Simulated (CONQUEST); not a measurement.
Converge calculation of Ba

- system: Ba (2 atoms in the cell)
- method: Kohn-Sham DFT of a periodic cell, PBE, PseudoDojo NC PBE, no spin polarisation (CONQUEST 1.3)

The structure derives from an entry of the Crystallography Open Database. It belongs to a series of runs on one base structure; here: k_mesh = [8, 8, 8].

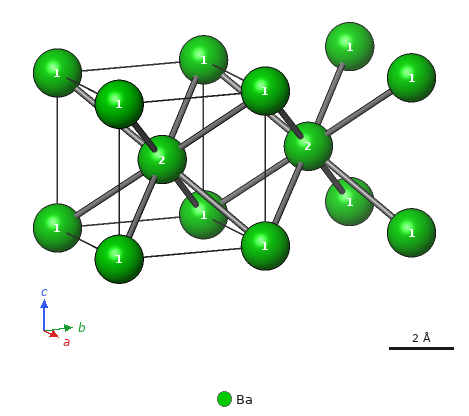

Figure 1. The structure (ball-and-stick view of the cell of the calculation, repeated 1 × 2 × 1, seen slightly off an axis; atoms are numbered from 1 in the order of the input).

### The input
```
IO.Title Ba
IO.Coordinates coords.dat
IO.FractionalAtomicCoords T
IO.Iprint 2
IO.Iprint_init 1
General.NumberOfSpecies 1
General.PseudopotentialType hamann
AtomMove.TypeOfRun static
AtomMove.FullStress T
Grid.GridCutoff 120
DM.SolutionMethod diagon
Diag.MPMesh T
Diag.GammaCentred T
Diag.MPMeshX 8
Diag.MPMeshY 8
Diag.MPMeshZ 8
Diag.kT 0.00183747
minE.SCTolerance 1e-6
SC.MaxIters 100
IO.AtomChargeOutput T
%block ChemicalSpeciesLabel
1 137.330 Ba
%endblock
```

Launch command:
```bash
OMP_NUM_THREADS=1 Conquest
```

### What the program printed
```
Simulation cell dimensions:     9.4732 a0 x     9.4732 a0 x     9.4732 a0

      Atomic coordinates (a0)
         Atom         X         Y         Z  Species
            1    0.0012    0.0106    0.0099        1
            2    4.7282    4.8033    4.7384        1

         Monkhorst-Pack mesh:   8 x   8 x   8 gamma-centred
        This calculation includes non-local pseudopotentials,
         with a maximum core radius of     10.78210748

    Job title: Ba
    Job to be run: static calculation

    Ground state search:
      Support functions represented with PAO basis
      1:1 PAO to SF mapping
      Non-spin-polarised electrons
      Solving for the K matrix using diagonalisation
      Using Fermi-Dirac smearing

    Integration grid size:     48 x   48 x   48

    Integration grid spacing:  0.197 a0 x 0.197 a0 x 0.197 a0

    Number of species:  1
    --------------------------------------------------------
    |   #  mass (au)  Charge (e)  SF Rad (a0)  NSF  Label  |
    --------------------------------------------------------
    |   1    137.330      10.000       11.052   14  Ba     |
    --------------------------------------------------------
          SCF tolerance:                 0.00000100
          SCF iterations:               100

    The functional used will be GGA PBE96

           radial cut-off to be used is taken to be max PAO cut-off radius for this species:   10.782107

           greatest ang. mom. for making density from PAOs:  2
    Minimum blocs/proc is     1728. Maximum blocs/proc is     1728
    set_atom_dens: In set_atomic_density, electrons :      20.000000000000
 matrix_size & matrix_size_padH =           28          28

    Screened ion int: energy:     -39.334998123319 Ha

    new_SC_potl: Starting.  Tolerance:  0.10000E-05

    PulayMixSC: Starting Pulay mixing, A_up =  0.500 A_dn =  0.500
    PulayMixSC: Spin non-polarised calculation.
          Harris-Foulkes Energy            :       -56.166483777291852 Ha
          GroundState Energy (E-(1/2)TS)   :       -56.166810425868896 Ha
          Free Energy (E-TS)               :       -56.167137074445940 Ha
          DFT Total Energy                 :       -56.165822913738666 Ha
          Total number of electrons        :        19.999999999999801
    PulayMixSC: Pulay iteration     1 residual:              0.10948E-02
          Harris-Foulkes Energy            :       -56.166075628576486 Ha
          GroundState Energy (E-(1/2)TS)   :       -56.166399122151866 Ha
          Free Energy (E-TS)               :       -56.166722615727252 Ha
          DFT Total Energy                 :       -56.166049837418662 Ha
          Total number of electrons        :        20.000082508644603
    PulayMixSC: Pulay iteration     2 residual:              0.49019E-03
          Harris-Foulkes Energy            :       -56.166088798719031 Ha
          GroundState Energy (E-(1/2)TS)   :       -56.166407932069994 Ha
          Free Energy (E-TS)               :       -56.166727065420957 Ha
          DFT Total Energy                 :       -56.166087120515542 Ha
          Total number of electrons        :        20.000156595652605
    PulayMixSC: Pulay iteration     3 residual:              0.54712E-04
          Harris-Foulkes Energy            :       -56.166090680631712 Ha
          GroundState Energy (E-(1/2)TS)   :       -56.166408351522300 Ha
          Free Energy (E-TS)               :       -56.166726022412888 Ha
          DFT Total Energy                 :       -56.166090681551850 Ha
          Total number of electrons        :        20.000168247086265
    PulayMixSC: Pulay iteration     4 residual:              0.27680E-05
          Harris-Foulkes Energy            :       -56.166090821935200 Ha
          GroundState Energy (E-(1/2)TS)   :       -56.166408446878968 Ha
          Free Energy (E-TS)               :       -56.166726071822737 Ha
          DFT Total Energy                 :       -56.166090821780713 Ha
          Total number of electrons        :        20.000166319969047
    PulayMixSC: Pulay iteration     5 residual:              0.30160E-06
    PulayMixSC: Reached SCF tolerance of  0.30160E-06 after      5 iterations
      | Number of electrons      =        20.000166
      |* band energy as 2Tr[K.H] =       -13.976659315847355 Ha
      |  screened ion-ion energy =       -39.334998123319281 Ha
      |  Ha correction           =         0.104410532573720 Ha
      |  XC correction           =        -2.958844835058912 Ha
      | GS Energy as E-(1/2)TS   =       -56.166408446878968 Ha
      | Free Energy as E-TS      =       -56.166726071822737 Ha
      |* Harris-Foulkes energy   =       -56.166090821935200 Ha
      |* DFT total energy        =       -56.166090821780713 Ha
      |  estimated accuracy      =        -0.000000000154486 Ha

    force: Forces on atoms (Ha/a0)
    force:  Atom   X              Y              Z
    force:     1  -0.0001499172   0.0008586879  -0.0001341352
    force:     2   0.0001568629  -0.0009314700   0.0001237437

    force: Maximum force :        0.00093147(Ha/a0) on atom         2 in y direction
    force: Force Residual:        0.00091798 Ha/a0
    force: Total stress:         -0.17690454     0.00036684    -0.00073637 GPa
                             0.00036684    -0.18603256    -0.00025239
                            -0.00073637    -0.00025239    -0.17814053
    force: Average pressure:      0.18035921 GPa

    force: Finished force
    get_E_and_F: Change in energy during last step of electronic optimisation: -0.14130E-06

    BIBLIOGRAPHY: Please consider citing the following references in the conquest.bib file

    CONQUEST:         Bowler2002pt, Miyazaki2004, Nakata2020
    Basis:            Bowler2019
    DM:               Bowler:2006xr
    Pseudopotentials: Hamann2013, Bowler2019
    XC functional:    Perdew1996
```

### File coords.dat
```
    9.4731970627     0.0000000000     0.0000000000
    0.0000000000     9.4731970627     0.0000000000
    0.0000000000     0.0000000000     9.4731970627
2
  0.0001270000   0.0011210000   0.0010430000 1 T T T
  0.4991120000   0.5070390000   0.5001870000 1 T T T
```

### Results in brief

| quantity | value |
| --- | --- |
| outcome | converged |
| space group (tolerance 0.01 Å) | C2/m (12) |
| electrons treated | 20 |
| free energy | −1528.3745 eV |
| Fermi energy of the self-consistent step | −4.667 eV |
| gap on the k-point mesh | none (metallic) |
| pressure | 0.18 GPa |
| largest force (length of the vector) | 0.049 eV/Å |
| hardware | 1 thread of AMD EPYC (Zen 3), 24 GiB of memory available, shared host |
| wall time | 47 s |
| peak memory | 0.76 GiB |
